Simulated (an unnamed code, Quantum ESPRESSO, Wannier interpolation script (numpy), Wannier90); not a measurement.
## Turning the moments of MnO

The moments of MnO are set along different axes. Does the Hall vector follow them, and does its size change?

Calculated with the unnamed code; PBE, plane waves, spinors with spin–orbit coupling; Wannier interpolation.

## Step 1: The starting structure

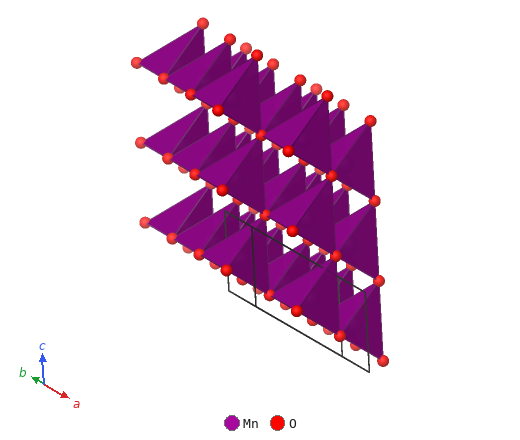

Start, viewed from a free direction; manganese purple, oxygen red. 1×3×3 cells are drawn. This picture shows the conventional cell, with its axes. Some periodic images of atoms are drawn too.

Structure file:

```cif
data_structure
_symmetry_space_group_name_H-M 'Cm'
_symmetry_Int_Tables_number 8
_cell_length_a 5.9426
_cell_length_b 3.4340
_cell_length_c 3.4404
_cell_angle_alpha 90.000
_cell_angle_beta 125.230
_cell_angle_gamma 90.000
_cell_volume 57.35
loop_
_atom_site_label
_atom_site_type_symbol
_atom_site_symmetry_multiplicity
_atom_site_Wyckoff_symbol
_atom_site_fract_x
_atom_site_fract_y
_atom_site_fract_z
_atom_site_occupancy
Mn1 Mn 2 a 0.00020 0.50000 0.50067 1
O1 O 2 a 0.74980 0.00000 0.24934 1
```

The cell is taken from the Materials Project. The cell comes from a database of computed structures and need not be a phase that has been made.

## Step 2: Self-consistent run, the unnamed code

Anomalous and spin Hall currents need spin–orbit coupling here, so the states are spinors from the start. The run fixes the density and the energy scale for the windows of the Wannier step. With the coupling on, the direction of the moments lowers the symmetry and decides which components may be finite. A path through the zone is solved too, as a test for the model.

Starting order: parallel moments, majority spin along (-0.58, 0.00, 0.82).

Contents of input.yaml:

```yaml
crystal:
  lattice:
    - [2.9712935166, -1.7169813801, 0.0]
    - [2.9712935166, 1.7169813801, 0.0]
    - [-1.9846287531, 0.0, 2.8103092467]
  atoms:
    - { symbol: Mn, position: [0.500199, 0.500199, 0.500665], spin: 4.5, spin_axis: [-0.57685413, 0.0, 0.81684718] }
    - { symbol: O, position: [0.7498025, 0.7498025, 0.249336] }
kpoints:
  mp_grid: { grid: [8, 8, 7] }
  band_path:
    path:
      - [0.0, 0.0, 0.0]
      - [-0.375111844, 0.375111844, 0.0]
      - [-0.624888156, -0.375111844, 0.0]
      - [-0.5, -0.5, 0.0]
      - [0.0, 0.0, 0.0]
      - [-0.5, -0.5, 0.5]
    npoints: 15
scf:
  occupations: { method: fermi_dirac, width: 0.05 }
  n_extra_bands: 9
  max_iter: 120
hamiltonian:
  xc: pbe
  pseudopotentials: { kind: nc_fr }
magnetization:
  noncollinear: true
  spin_orbit: true
basis:
  ecutwfc: 1040.0
output:
  write_bands: true
  eigenvalues: true
checkpoint:
  write: ck
```

Run with:

```sh
$ dft run input.yaml --threads 2 --pin off --max-ram 6144MiB --backend cpu --events-out ev --progress --plain --runs-dir out
```

Numbers of over 12 decimals in the logs are rounded to 6 here.

The log of the run:

```text
Warning: basis.ecutwfc = 1040 eV is below the records' recommended 1306.14654 eV, and the density's cutoff is lower with it unless basis.ecutrho_ratio is high enough to keep the records' density cutoff: compare with a run at a higher cutoff
scf.n_extra_bands = 9 over 21 filled bands (N_el = 21.0): the run solves 30 bands
Engine: dft, aarch64-unknown-linux-gnu
Pseudopotentials: kind: nc_fr
[...]
k-point 0: bands = [... 17 lower, 6.6036, 8.0271, 9.3200, 9.3299, 9.3405, 9.3702, 11.1730, 11.1759, ... 5 higher]
  k-point 1: bands = [... 17 lower, 6.5826, 8.3036, 9.2079, 9.2269, 9.4514, 10.1575, 11.1087, 11.1189, ... 5 higher]
  k-point 2: bands = [... 17 lower, 6.6112, 7.7111, 8.9063, 8.9319, 10.8797, 11.0943, 11.1092, 11.2719, ... 5 higher]
  k-point 227: bands = [... 17 lower, 6.6985, 7.0426, 7.8914, 8.4080, 10.4774, 10.9856, 11.4187, 12.0425, ... 5 higher]
[key lines of the parts left out:]
SCF converged after 10 iterations
Magnetization: |M| = 4.9971 μB,  M = (-2.8826, +0.0000, +4.0819) μB
Free energy (F): -3413.744041 eV
Fermi energy:    9.343236 eV
```

Wall time 78 s (2 threads of Arm Neoverse V2, shared host); peak memory 1.1 GiB; 2.6 min of CPU time.

This step gave:

* Fermi energy: 9.343 eV
* magnetization: 4.997 μB

The run ends ferromagnetic, in the typed pattern.

The cutoff lies under the one recommended for these potentials, to save time; total energies need not be converged at it.

## Step 3: Overlaps and projections

Hall sums need up to millions of k-points, far too many to solve directly. Wannier functions carry the Hamiltonian from a coarse mesh to any point. States in the frozen window are kept exactly on the mesh, and the wide outer window gives the s and p orbitals states to project on.

Trial orbitals: Mn 4s, Mn 3d, O 2s and O 2p (20 spinor functions). The windows are counted from the Fermi energy of the run before: outer to 12.5 eV above it, frozen to 2.8 eV.

input.yaml, the sections that differ from step 2:

```yaml
kpoints:
  mp_grid: { grid: [8, 8, 7] }
checkpoint:
  read: ck
  post_process_only: true
output:
  wannier:
    kmesh: [5, 5, 5]
    projections:
      - { species: Mn, l: s, shell: 4 }
      - { species: Mn, l: d, shell: 3 }
      - { species: O, l: s, shell: 2 }
      - { species: O, l: p, shell: 2 }
    seedname: w
    disentanglement: { window: [-9.98, 21.84], frozen_window: [-9.98, 12.12] }
# crystal, scf, hamiltonian, magnetization, basis: as in step 2
```

The log of the run:

```text
[...]
Crystal: 2 atoms, lattice volume = 28.674 Å³
Basis set: ecut = 1040 eV, 2125 PW (Γ)
Bands: 30, of which v1, the nominal top of the filled ones, is band 21 counted from 1 (20 counted from 0)
Symmetry: 1 space group operations + 1 with time reversal
[...]
k-points: 228 of 448 (time reversal used)
Projection manifold: j_resolved (fully-relativistic pseudo-atomic orbitals)
[...]
--- Band table (eV; the first three rows and the last of 228) ---
  k-point 0: bands = [... 17 lower, 6.6036, 8.0271, 9.3200, 9.3299, 9.3405, 9.3702, 11.1730, 11.1759, ... 5 higher]
  k-point 1: bands = [... 17 lower, 6.5826, 8.3036, 9.2079, 9.2269, 9.4514, 10.1575, 11.1087, 11.1189, ... 5 higher]
  k-point 2: bands = [... 17 lower, 6.6112, 7.7111, 8.9063, 8.9319, 10.8797, 11.0943, 11.1092, 11.2719, ... 5 higher]
  k-point 227: bands = [... 17 lower, 6.6985, 7.0426, 7.8914, 8.4080, 10.4774, 10.9856, 11.4187, 12.0425, ... 5 higher]
[key lines of the parts left out:]
Magnetization: |M| = 4.9971 μB,  M = (-2.8826, +0.0000, +4.0819) μB
Free energy (F): -3413.744041 eV
Fermi energy:    9.343236 eV
```

Elapsed: 93 s, on 2 threads; peak memory 0.79 GiB.

The run warns that some states missed the solver's threshold; the test on the path below shows whether that reached the model.

The run wrote the overlaps, projections and energies for the next step.

## Step 4: Sums over the zone

Now the model is summed over the zone. Several meshes show the convergence; the finer ones use the symmetry of the state to skip equivalent points.

A script picks the subspace from the projections, lowers the spread by a short descent, and takes spin and orbital operators from the orthonormalised projections. Pairs of states closer than 0.02 eV are damped in the spin and orbital sums (the key broadening serves the optics alone). Meshes are rounded to multiples of the Wannier mesh, and the results are averaged over the point group, which imposes its zeros and equalities. The tops of the windows are set anew from the energies on the Wannier mesh. Vectors are given as (σ_yz, σ_zx, σ_xy). The axis is that of the majority spin, which the programs print as a positive magnetization (up less down electrons); the magnetic moment of electrons points against their spin, so papers that count along it give the other sign.

Contents of berry.in:

```
seed = w
model = projections
fermi_energy = 9.34324
temperature = 200
threads = 2
electrons = 13
moments = -2.420 0.000 3.427  -0.406 0.000 0.575
meshes = 15 15 15  35 35 35  55 55 55
reduce_mesh = true
outer_window = -9.98 20.69
frozen_window = -9.98 12.34
subspace_iterations = 15
spread_steps = 150
start = atomic
broadening = 0.05
plane = -0.5 -0.5 -0.0  1 0 0  0 1 0
plane_points = 61
node_window = 0.2
node_mesh = 14
tight_binding_limit = true
bands_file = bands.tsv
path = 0 0 0  -0.37511184 0.37511184 0  -0.62488816 -0.37511184 0  -0.5 -0.5 0  0 0 0  -0.5 -0.5 0.5
check_window = 1.5
```

Run with:

```sh
$ python berry.py berry.in
```

The log of the run:

```text
Wannier interpolation of Berry-phase quantities

 bands 34, functions 20, k-points 125 (5 5 5), neighbours 12
 states in the outer window: 20 to 25; frozen: 16 to 18
 subspace: Omega_I = 15.8519 A^2 after 15 iterations; least singular value of the projections 4.39e-01; spread descent 150 steps; share on the trial orbitals 0.9886
 total spread 18.3761 A^2
   n      centre (A)                     spread (A^2)
   1    1.9874    0.0000    1.4421     3.3247
   2    2.1112    0.0000    1.5127     2.7866
   3    1.9791    0.0000    1.3271     0.5956
   4    1.9749    0.0000    1.1966     1.0157
   5    1.9783    0.0000    1.4355     0.5734
   6    1.9830    0.0000    1.4159     0.7209
[...]
sums are averaged over 2 operations of the point group (1 with time reversal)
 Fermi level of the model for 13 electrons at 200 K: 9.3360 eV (-7 meV from the typed one)

 bands on the path within 1.5 eV of the Fermi level: miss against the run's own, r.m.s. 48.8 meV, largest 226 meV (434 levels)
 model ready after 13 s

 anomalous Hall conductivity at the Fermi level (S/cm)
   mesh            T = 0: yz          zx          xy    |  T: yz          zx          xy       seconds   points summed
   15   15   15        -65.2         0.0        54.6  |       -53.8         0.0        55.0       1.1      3375
   35   35   35        -73.9         0.0        41.3  |       -44.1         0.0        44.9       6.5     21875
   55   55   55        -67.3         0.0        54.6  |       -43.7         0.0        46.1      25.6     83875
 mesh 15 15 15: spin Hall z:xy x:yz y:zx     -20.8     -13.5      -0.2; orbital    -467.5    -580.2    -613.3; Nernst  -0.136   0.000   0.179
 mesh 35 35 35: spin Hall z:xy x:yz y:zx     -19.0     -10.7      -0.4; orbital    -517.3    -560.8    -598.8; Nernst  -0.106   0.000   0.096
 mesh 55 55 55: spin Hall z:xy x:yz y:zx     -19.1     -10.6      -0.4; orbital    -514.0    -557.4    -595.1; Nernst  -0.106   0.000   0.112
 without the off-diagonal position elements, mesh 35 35 35, at T:       -44.1         0.0        44.9
 largest part removed by the averaging on the shifted mesh 15 15 15 (noise of model and mesh): ahc 0, shc 2, ohc 58

 at the Fermi level, T = 200 K: states below 13.000, density of states 0.090 /eV a cell
 anomalous Nernst conductivity yz zx xy (A/(m K)):    -0.106     0.000     0.112
 plasma energies xx yy zz (eV):    0.239    0.252    0.231
 spin moment of the model (muB):   -2.855    0.000    4.042
 orbital moment about the atoms (muB):  -0.0015   0.0000   0.0022
 spin Hall conductivity ((hbar/e) S/cm); rows current, columns field
   x         0.0       11.7        0.0
           -13.7        0.0      -10.6
             0.0       12.3        0.0
   y         2.5        0.0        0.0
             0.0       -3.1        0.0
            -0.4        0.0       -1.7
   z         0.0      -19.1        0.0
            17.6        0.0       15.4
             0.0      -14.2        0.0
 orbital (atom-centred) Hall conductivity ((hbar/e) S/cm); rows current, columns field
   x         0.0       33.5        0.0
            63.9        0.0     -557.4
             0.0      549.1        0.0
   y        29.9        0.0      562.8
             0.0      -38.4        0.0
          -595.1        0.0       -6.7
   z         0.0     -514.0        0.0
           507.4        0.0      -18.5
             0.0       13.0        0.0
 Berry curvature dipole D_ab:   0.0000   0.0073   0.0000  -0.0013   0.0000  -0.0025   0.0000  -0.0071   0.0000

[...]
curvature map on 61 x 61 points: largest |Omega| x y z (A^2)       85.8       15.9       76.8

 touching points of neighbouring bands within 0.2 eV: 4 found (0 s; the search isn't exhaustive)
    k (fractional)              lower band  E-EF (eV)  Chern number
   0.0617   0.0237   0.0011       12      -0.035 line or unresolved
   0.0574   0.0019   0.0044       12      -0.027 line or unresolved
  -0.0342  -0.0435   0.0398       13      -0.007 line or unresolved
   0.0435   0.0342  -0.0398       13      -0.007 line or unresolved

 done after 52 s
```

The job ended after 53 s (2 threads; peak memory 0.21 GiB).

The model follows the run's bands within 1.5 eV of the Fermi energy to 49 meV r.m.s. and 226 meV at worst, inside the 50 and 400 meV that were set as limits.

On the meshes from coarse to fine the Hall conductivity along the spin axis at 200 K reads 76, 62 and 63 S/cm. The last step changes it by about 1 %.

T = 200 K, mesh [55, 55, 55]. Anomalous Hall conductivity against shift of the Fermi energy, zero at the neutral filling:

| shift of the Fermi energy (eV) | yz (S/cm) | xy (S/cm) |
| --- | --- | --- |
| -1.4 | 47.1 | -71.6 |
| -1.2 | 23.2 | -36.7 |
| -1.0 | -21.6 | 11.6 |
| -0.8 | -12.2 | -8.6 |
| -0.6 | 19.7 | -34.8 |
| -0.4 | 9.2 | -17.1 |
| -0.2 | 3.7 | 1.2 |
| 0.0 | -43.7 | 46.1 |
| 0.2 | -4 | 6.2 |
| 0.4 | -1.2 | 1.8 |
| 0.6 | 6.60 | -9.20 |
| 0.8 | 15.5 | -21.6 |
| 1.0 | 25.8 | -36.3 |
| 1.2 | 45.3 | -66.4 |
| 1.4 | 77.8 | -111 |

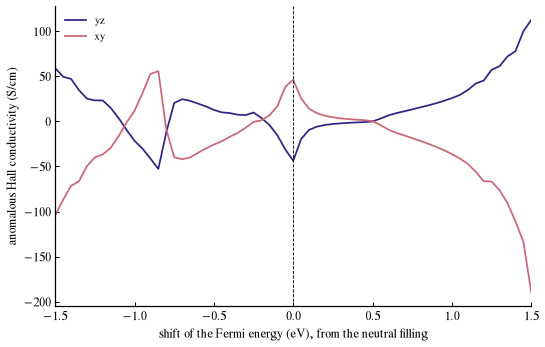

Anomalous Hall conductivity, plotted against shift of the Fermi energy.

## Step 5: Self-consistent run, the unnamed code

The moments are set along another axis, and the chain is run anew.

Starting order: parallel moments, majority spin along (1.00, 0.00, 0.00).

input.yaml, the sections that differ from step 3:

```yaml
crystal:
  lattice:
    - [2.9712935166, -1.7169813801, 0.0]
    - [2.9712935166, 1.7169813801, 0.0]
    - [-1.9846287531, 0.0, 2.8103092467]
  atoms:
    - { symbol: Mn, position: [0.500199, 0.500199, 0.500665], spin: 4.5, spin_axis: [1.0, 0.0, 0.0] }
    - { symbol: O, position: [0.7498025, 0.7498025, 0.249336] }
kpoints:
  mp_grid: { grid: [8, 8, 7] }
  band_path:
    path:
      - [0.0, 0.0, 0.0]
      - [-0.375111844, 0.375111844, 0.0]
      - [-0.624888156, -0.375111844, 0.0]
      - [-0.5, -0.5, 0.0]
      - [0.0, 0.0, 0.0]
      - [-0.5, -0.5, 0.5]
    npoints: 15
output:
  write_bands: true
  eigenvalues: true
checkpoint:
  write: ck
# scf, hamiltonian, magnetization, basis: as in step 3
```

Run with:

```sh
$ dft run input.yaml --threads 2 --pin off --max-ram 6144MiB --backend cpu --events-out ev --progress --plain --runs-dir out
```

The log of the run:

```text
[...]
Crystal: 2 atoms, lattice volume = 28.674 Å³
Basis set: ecut = 1040 eV, 2125 PW (Γ)
Bands: 30, of which v1, the nominal top of the filled ones, is band 21 counted from 1 (20 counted from 0)
Symmetry: 1 space group operations + 1 with time reversal
[...]
k-points: 228 of 448 (time reversal used)
[...]
k-point 0: bands = [... 17 lower, 6.6038, 8.0271, 9.3202, 9.3288, 9.3414, 9.3702, 11.1721, 11.1768, ... 5 higher]
  k-point 1: bands = [... 17 lower, 6.5849, 8.3039, 9.2112, 9.2232, 9.4517, 10.1575, 11.1051, 11.1226, ... 5 higher]
  k-point 2: bands = [... 17 lower, 6.6108, 7.7119, 8.9103, 8.9277, 10.8799, 11.0889, 11.1127, 11.2734, ... 5 higher]
  k-point 227: bands = [... 17 lower, 6.7131, 7.0191, 7.8521, 8.3964, 10.4506, 10.9691, 11.4092, 12.0943, ... 5 higher]
[key lines of the parts left out:]
SCF converged after 10 iterations
Magnetization: |M| = 4.9971 μB,  M = (+4.9971, +0.0000, -0.0000) μB
Free energy (F): -3413.744041 eV
Fermi energy:    9.343222 eV
```

The job ended after 79 s (2 threads; peak memory 1.1 GiB).

Read from the output:

| Property | Result |
| --- | --- |
| Fermi energy | 9.343 eV |
| magnetization | 4.997 μB |

The run ends ferromagnetic, in the typed pattern.

[end of part 1 of 2]

[Logs and program files are shortened in this print: banners, set-up blocks, solver, clock and traceback lines can be left out without a mark of their own.]

[Logs are printed without paths, hosts, clocks, repeated set-up lines and the standing remarks that a program may print on its own settings, such as how far it seeks lower states.]

[Hosts, paths, dates, database ids (printed as entryN), source tags and the programs' standing remarks are cut or masked in the printed files.]

[Where a cell is said to come from a database of computed structures, the database is the Materials Project.]

[Lattice constants of own cells that a recipe calls measured were typed without a cited source.]

[This study's Quantum ESPRESSO runs used version 7.5.]
